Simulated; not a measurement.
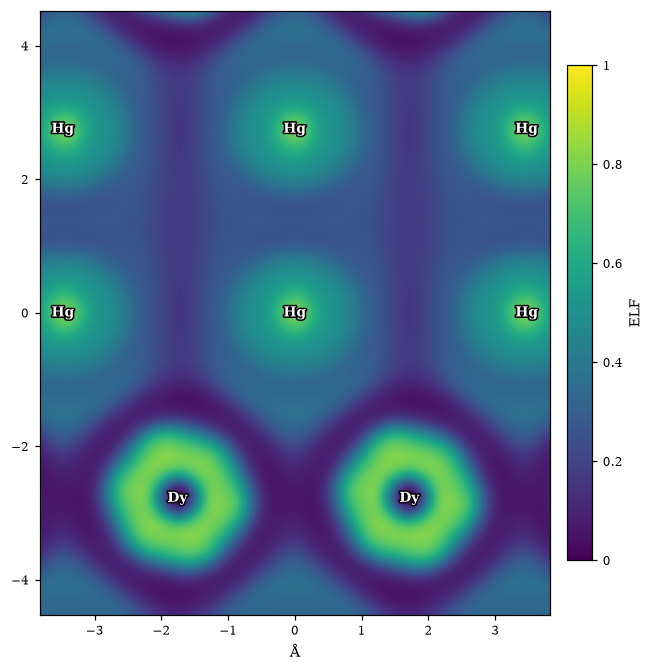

DyHg$_{2}$. ELF on the (011) plane of the conventional cell.

Space group P1; changed on purpose from its base cell (atoms moved at random by about 0.05 A); computed pressure about 6 GPa in this cell; the SCF solution may not be the lowest one; no Hubbard U on the f states and no spin–orbit coupling; the program warned that an open shell was started evenly filled; spin-polarised.

All numbers below come from Kohn-Sham DFT of a periodic cell, PBE, built-in PAW.

Core electrons are frozen (PAW), and the valence fields are smoothed inside the atomic spheres.

Q: Interpret the plot.

A: The plane passes through Hg and Dy nuclei. Hg–Hg (2.75 Å): the ELF is about 0.25 at the midpoint (no localised pair shows between them). Dy–Dy (3.47 Å): the ELF is about 0.05 at the midpoint (no shared electron pair shows on this line). Dy–Hg (3.26 Å): the ELF is about 0.20 at the midpoint (no localised pair shows between them). Dy–Hg (3.29 Å): the ELF is about 0.20 at the midpoint: no localised pair shows between them. The features right at Hg and Dy lie inside the PAW spheres, where the map follows smoothed inner orbitals and isn't to be read closely.

Q: Which magnetic arrangement did the calculation end in?

A: Parallel moments, as they must be, since the calculation's own cell holds one magnetic site; site moments Dy: +4.6 μB in one cell of 3 atoms.

The PBE single point behind this (3 atoms in its input) took 3.3 min (wall time) on 2 threads of Arm Neoverse V2, with a peak memory of 0.92 GiB. The command was `dft run input.yaml --threads 2 --pin off --max-ram 5120MiB --backend cpu --events-out ev --progress --plain --runs-dir out`. The host was shared, so the time is rough. The program was a development build.
